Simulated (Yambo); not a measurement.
# Excitons in the absorption of ZrS₂

ZrS₂ in the trigonal space group P3̄m1, with a = 3.691 Å and c = 6.041 Å. Yambo solved the Bethe–Salpeter equation on PBE bands, whose empty ones were raised by 1.23 eV, with 3 filled and 3 empty bands. The dashed curve leaves the interaction of electron and hole out. All lines were widened by a Gaussian of 0.43 eV.

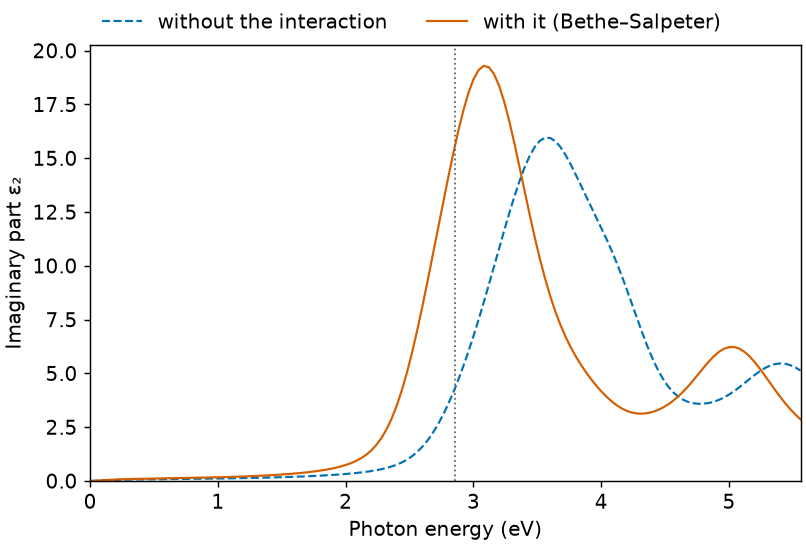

The dotted line marks the smallest vertical gap on the mesh, 2.85 eV. The run's lowest bright exciton lies at 2.74 eV, 0.11 eV below that gap: an electron and a hole bound to each other. The wide lines of the plot merge it with its neighbours. The interaction adds strength to the first part of the spectrum. The tallest peak lies at 3.1 eV with the interaction and at 3.6 eV without.

On a mesh of 12 × 12 × 6 k-points a binding energy isn't settled, but the trend is clear. All energies rest on the gap that was put in, which can be off by over 1 eV. Only the bands nearest the gap take part, so both curves lack strength, most of all at high energy.

Values given without a source come from calculations.

Measured cost of this study's runs, whether or not they are used above (PBE, ZrS2, 3 atoms, cutoff 58 Ry), all on 4 MPI ranks of Arm Neoverse V1, shared host:

| program | run | k-mesh | bands | wall time |
| --- | --- | --- | --- | --- |
| Quantum ESPRESSO's pw.x | SCF | 6×6×4 | – | 9.2 s |
| Quantum ESPRESSO's pw.x | states at fixed density | 12×12×6 | 31 | 20 s |

Each time is that of one step. Some steps read the files of earlier runs, which need not all be listed here.
